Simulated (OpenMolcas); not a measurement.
**Multiconfigurational calculation, with input and output: Co⁴⁺**

- system: Co⁴⁺, among 6 point charges of −1.5 e at 1.66 Å, trigonal antiprism (D3d), axial distortion 0.95, whose field is part of the energies.
- method: state-averaged SS-CASPT2, IPEA shift 0.25, imaginary shift 0.1 hartree, closed shells 3s 3p correlated, active space 5 electrons in the shell 3d, basis ANO-RCC-VTZP, DKH2 scalar Hamiltonian, spin-orbit coupling by RASSI with atomic mean-field integrals (OpenMolcas)

### Input
```
&GATEWAY
Coord
1

Co 0.0 0.0 0.0
Basis=ANO-RCC-VTZP
Group=XYZ
NoMove
AngMom=0.0 0.0 0.0
AMFI
XField
3 Angstrom 0
0.000000 1.308077 1.022025 -1.500000
1.132828 -0.654038 1.022025 -1.500000
1.132828 0.654038 -1.022025 -1.500000
&SEWARD
&RASSCF
FileOrb=start.orb
Symmetry=1
Spin=6
nActEl=5 0 0
Inactive=3 6
Ras2=5 0
CIRoot=1 1 1
SDav=1
CIMx=300
Iter=120 100
PrWF=0.3
OrbListing=Nothing
MaxOrb=0
LevShft=1.5
>>> COPY $Project.JobIph JOB001
&RASSCF
FileOrb=start.orb
Symmetry=1
Spin=4
nActEl=5 0 0
Inactive=3 6
Ras2=5 0
CIRoot=24 24 1
SDav=24
CIMx=300
Iter=120 100
PrWF=0.3
OrbListing=Nothing
MaxOrb=0
>>> COPY $Project.JobIph JOB002
&RASSCF
FileOrb=start.orb
Symmetry=1
Spin=2
nActEl=5 0 0
Inactive=3 6
Ras2=5 0
CIRoot=75 75 1
SDav=75
CIMx=300
Iter=120 100
PrWF=0.3
OrbListing=Nothing
MaxOrb=0
>>> COPY $Project.JobIph JOB003
&RASSI
NrOfJobIphs=3 1 24 75
1
1 2 3 4 5 6 7 8 9 10 11 12 13 14 15 16 17 18 19 20 21 22 23 24
1 2 3 4 5 6 7 8 9 10 11 12 13 14 15 16 17 18 19 20 21 22 23 24 25 26 27
28 29 30 31 32 33 34 35 36 37 38 39 40 41 42 43 44 45 46 47 48 49 50 51
52 53 54 55 56 57 58 59 60 61 62 63 64 65 66 67 68 69 70 71 72 73 74 75
IphNames
JOB001
JOB002
JOB003
EJob
SpinOrbit
DIPRint=1.0
SOCoupling=1000.0
Subsets=2
Property=9
'ANGMOM' 1 'ANGMOM' 2 'ANGMOM' 3 'MLTPL  1' 1 'MLTPL  1' 2 'MLTPL  1' 3
'AMFI' 1 'AMFI' 2 'AMFI' 3
SOProperty=3
'ANGMOM' 1 'ANGMOM' 2 'ANGMOM' 3
>>> COPY JOB001 $Project.JobIph
&CASPT2
Multistate=1 1
Frozen=2 3
IPEA=0.25
Imaginary=0.1
MaxIter=60
WThr=0.0 0.3 0.05
PrWF=0.5
NoMix
>>> COPY JOB002 $Project.JobIph
&CASPT2
Multistate=24 1 2 3 4 5 6 7 8 9 10 11 12 13 14 15 16 17 18 19 20 21 22
23 24
NoMult
Frozen=2 3
IPEA=0.25
Imaginary=0.1
MaxIter=60
WThr=0.0 0.3 0.05
PrWF=0.5
NoMix
>>> COPY JOB003 $Project.JobIph
&CASPT2
Multistate=75 1 2 3 4 5 6 7 8 9 10 11 12 13 14 15 16 17 18 19 20 21 22
23 24 25 26 27 28 29 30 31 32 33 34 35 36 37 38 39 40 41 42 43 44 45 46
47 48 49 50 51 52 53 54 55 56 57 58 59 60 61 62 63 64 65 66 67 68 69 70
71 72 73 74 75
NoMult
Frozen=2 3
IPEA=0.25
Imaginary=0.1
MaxIter=60
WThr=0.0 0.3 0.05
PrWF=0.5
NoMix
```

The file start.orb holds starting orbitals from an earlier step. A driver script formed the levels outside the program, from RASSI's spin-orbit matrix and the CASPT2 energies (for multi-state variants, the effective Hamiltonian), averaged over the components of each term or state. The log and the time are those of the CASPT2 step.

Hardware: 1 thread of Arm Neoverse V2, 128 GiB of memory available, shared host.

Launched with:
```bash
OMP_NUM_THREADS=1 MOLCAS_MEM=1689 MOLCAS_PROJECT=a pymolcas a.inp > a.log  # once for each step of the input, in one work folder
```

### Output (extracts)
```
--- CASPT2 ---
Orbital specifications:
      -----------------------

      Symmetry species                           1   2
                                                ag  au
      Frozen orbitals                            2   3
      Inactive orbitals                          1   3
      Active orbitals                            5   0
      Secondary orbitals                        22  23
      Deleted orbitals                           0   0
      Number of basis functions                 30  29
Type of calculation                        SS-CASPT2
      Fock operator                              state-specific
      IPEA shift                                 0.25
      Real shift                                 0.00
      Imaginary shift                            0.10
      The input orbitals will be transformed to quasi-canonical
Reference energy:       -1399.5204812343
      E2 (Non-variational):      -0.3348541565
      Shift correction:          -0.0000473920
      E2 (Variational):          -0.3349015485
      Total energy:           -1399.8553827828
      Residual norm:              0.0000009203
      Reference weight:           0.96588
      Contributions to the CASPT2 correlation energy
      Active & Virtual Only:         -0.0596659458
      One Inactive Excited:          -0.1770492085
      Two Inactive Excited:          -0.0981390021
::    CASPT2 Root  1     Total energy:  -1399.85538278
--- CASPT2 ---
Orbital specifications:
      -----------------------

      Symmetry species                           1   2
                                                ag  au
      Frozen orbitals                            2   3
      Inactive orbitals                          1   3
      Active orbitals                            5   0
      Secondary orbitals                        22  23
      Deleted orbitals                           0   0
      Number of basis functions                 30  29
Type of calculation                        SS-CASPT2
      Fock operator                              state-specific
      IPEA shift                                 0.25
      Real shift                                 0.00
      Imaginary shift                            0.10
      The input orbitals will be transformed to quasi-canonical
Reference energy:       -1399.3348503855
      E2 (Non-variational):      -0.3514782263
      Shift correction:          -0.0000548624
      E2 (Variational):          -0.3515330887
      Total energy:           -1399.6863834743
      Residual norm:              0.0000008384
      Reference weight:           0.96314
      Contributions to the CASPT2 correlation energy
      Active & Virtual Only:         -0.0688071946
      One Inactive Excited:          -0.1827263307
      Two Inactive Excited:          -0.0999447011
Reference energy:       -1399.3341937119
      E2 (Non-variational):      -0.3510269841
      Shift correction:          -0.0000544726
      E2 (Variational):          -0.3510814567
      Total energy:           -1399.6852751686
      Residual norm:              0.0000009464
      Reference weight:           0.96326
      Contributions to the CASPT2 correlation energy
      Active & Virtual Only:         -0.0686941206
      One Inactive Excited:          -0.1821173287
      Two Inactive Excited:          -0.1002155348
::    CASPT2 Root  1     Total energy:  -1399.68638347
::    CASPT2 Root  2     Total energy:  -1399.68527517
::    CASPT2 Root  3     Total energy:  -1399.68534068
::    CASPT2 Root  4     Total energy:  -1399.68132565
::    CASPT2 Root  5     Total energy:  -1399.67994123
::    CASPT2 Root  6     Total energy:  -1399.67974845
::    CASPT2 Root  7     Total energy:  -1399.67812607
::    CASPT2 Root  8     Total energy:  -1399.67823704
::    CASPT2 Root  9     Total energy:  -1399.67736794
::    CASPT2 Root 10     Total energy:  -1399.64816026
::    CASPT2 Root 11     Total energy:  -1399.64817284
::    CASPT2 Root 12     Total energy:  -1399.64769081
::    CASPT2 Root 13     Total energy:  -1399.64624322
::    CASPT2 Root 14     Total energy:  -1399.64437343
::    CASPT2 Root 15     Total energy:  -1399.64459259
::    CASPT2 Root 16     Total energy:  -1399.63994502
::    CASPT2 Root 17     Total energy:  -1399.64008989
::    CASPT2 Root 18     Total energy:  -1399.56595853
::    CASPT2 Root 19     Total energy:  -1399.56592445
::    CASPT2 Root 20     Total energy:  -1399.56529549
::    CASPT2 Root 21     Total energy:  -1399.56137906
::    CASPT2 Root 22     Total energy:  -1399.55843146
::    CASPT2 Root 23     Total energy:  -1399.55844849
::    CASPT2 Root 24     Total energy:  -1399.55826056
--- CASPT2 ---
Orbital specifications:
      -----------------------

      Symmetry species                           1   2
                                                ag  au
      Frozen orbitals                            2   3
      Inactive orbitals                          1   3
      Active orbitals                            5   0
      Secondary orbitals                        22  23
      Deleted orbitals                           0   0
      Number of basis functions                 30  29
Type of calculation                        SS-CASPT2
      Fock operator                              state-specific
      IPEA shift                                 0.25
      Real shift                                 0.00
      Imaginary shift                            0.10
      The input orbitals will be transformed to quasi-canonical
Reference energy:       -1399.2544906267
      E2 (Non-variational):      -0.3509553130
      Shift correction:          -0.0000548174
      E2 (Variational):          -0.3510101304
      Total energy:           -1399.6055007571
      Residual norm:              0.0000002744
      Reference weight:           0.96363
      Contributions to the CASPT2 correlation energy
      Active & Virtual Only:         -0.0675273307
      One Inactive Excited:          -0.1903752508
      Two Inactive Excited:          -0.0930527315
Reference energy:       -1399.2544906247
      E2 (Non-variational):      -0.3510902420
      Shift correction:          -0.0000549225
      E2 (Variational):          -0.3511451645
      Total energy:           -1399.6056357892
      Residual norm:              0.0000002744
      Reference weight:           0.96359
      Contributions to the CASPT2 correlation energy
      Active & Virtual Only:         -0.0675734450
      One Inactive Excited:          -0.1904402808
      Two Inactive Excited:          -0.0930765162
::    CASPT2 Root  1     Total energy:  -1399.60550076
::    CASPT2 Root  2     Total energy:  -1399.60563579
::    CASPT2 Root  3     Total energy:  -1399.60520016
::    CASPT2 Root  4     Total energy:  -1399.60339594
::    CASPT2 Root  5     Total energy:  -1399.60149469
::    CASPT2 Root  6     Total energy:  -1399.60162457
::    CASPT2 Root  7     Total energy:  -1399.60253019
::    CASPT2 Root  8     Total energy:  -1399.60074497
::    CASPT2 Root  9     Total energy:  -1399.60001523
::    CASPT2 Root 10     Total energy:  -1399.59994671
::    CASPT2 Root 11     Total energy:  -1399.59839944
::    CASPT2 Root 12     Total energy:  -1399.59842560
::    CASPT2 Root 13     Total energy:  -1399.59573409
::    CASPT2 Root 14     Total energy:  -1399.58726576
::    CASPT2 Root 15     Total energy:  -1399.58724046
::    CASPT2 Root 16     Total energy:  -1399.58609182
::    CASPT2 Root 17     Total energy:  -1399.58019342
::    CASPT2 Root 18     Total energy:  -1399.58013666
::    CASPT2 Root 19     Total energy:  -1399.57099409
::    CASPT2 Root 20     Total energy:  -1399.57114706
::    CASPT2 Root 21     Total energy:  -1399.57064703
::    CASPT2 Root 22     Total energy:  -1399.56291833
::    CASPT2 Root 23     Total energy:  -1399.56279194
::    CASPT2 Root 24     Total energy:  -1399.56293437
::    CASPT2 Root 25     Total energy:  -1399.56143470
::    CASPT2 Root 26     Total energy:  -1399.54883351
::    CASPT2 Root 27     Total energy:  -1399.54899021
::    CASPT2 Root 28     Total energy:  -1399.54743865
::    CASPT2 Root 29     Total energy:  -1399.54442902
::    CASPT2 Root 30     Total energy:  -1399.54436845
```

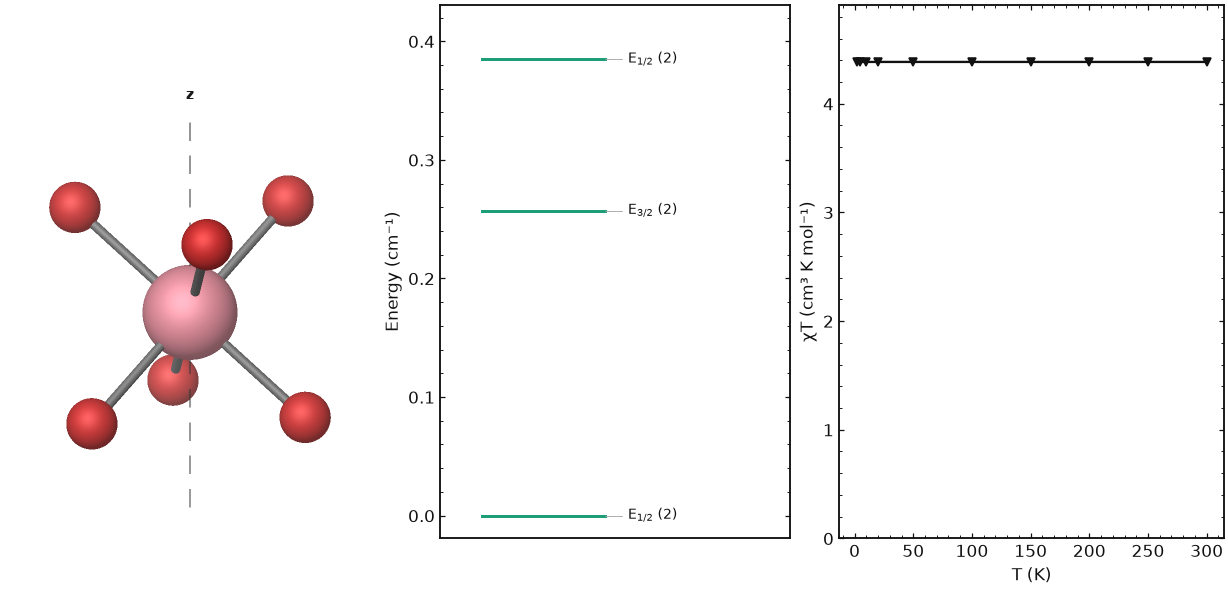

Co⁴⁺ (3d⁵) among 6 point charges of −1.5 e at 1.66 Å, arranged as: trigonal antiprism (D3d), axial distortion 0.95, with its levels and susceptibility. Labels give the representation in O, Td, D4 or D3 as the site allows (double group for half-integer spin) where it could be assigned and, in brackets, the degeneracy; spin-free states, where drawn, share the zero of the spin-orbit levels. Powder susceptibility by Van Vleck's formula. The ground level is E₁/₂, a Kramers doublet, 100 % from states of spin multiplicity 6. Its principal g values are 0.00, 0.00 and 10.01, easy-axis. The next level lies at 0.26 cm⁻¹ (E₃/₂). χT is 4.38 cm³ K mol⁻¹ at 2 K and 4.38 at 300 K, an effective moment of 5.92 μB.

### Summary

```tsv
quantity	value
outcome	converged
energy of the lowest spin-free term	−1399.85538 hartree
energy of the lowest spin-orbit level	−1399.85564 hartree
CASPT2 correlation energy	−0.3349 hartree
largest spread among components of a term	48.1 cm⁻¹
lowest reference weight	0.955
wall time	10 s
```

### Remarks

To bear in mind: point charges lack covalency, field too small at true ligand charges; small active space favours high spin, ground spin may be wrong.
